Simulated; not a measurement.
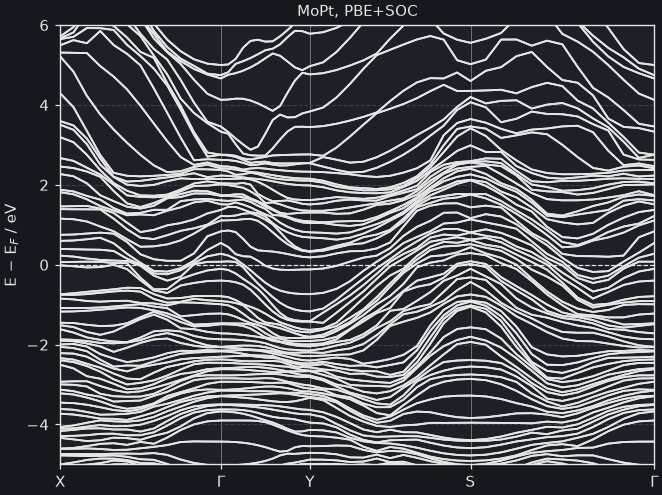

Band structure. Energies are counted from the Fermi level.

System: a (100) slab cut from MoPt (Pmma), ended by MoPt planes, 12 atoms in the cell.

Level of theory: DFT PBE, spin-orbit coupling, plane waves, PAW, 13×7×1 k mesh, 420 eV cutoff.

Question: Is there a gap at the Fermi level?

Answer: A metal: bands cross the Fermi level along this path.

Question: On which lines of the path do bands cross the Fermi level?

Answer: Bands cross the Fermi level on every line of the path.

Run time: the PBE single point with spin-orbit coupling behind this needed 29 min (wall time) on 4 threads of Arm Neoverse V1. Shared host; development build.
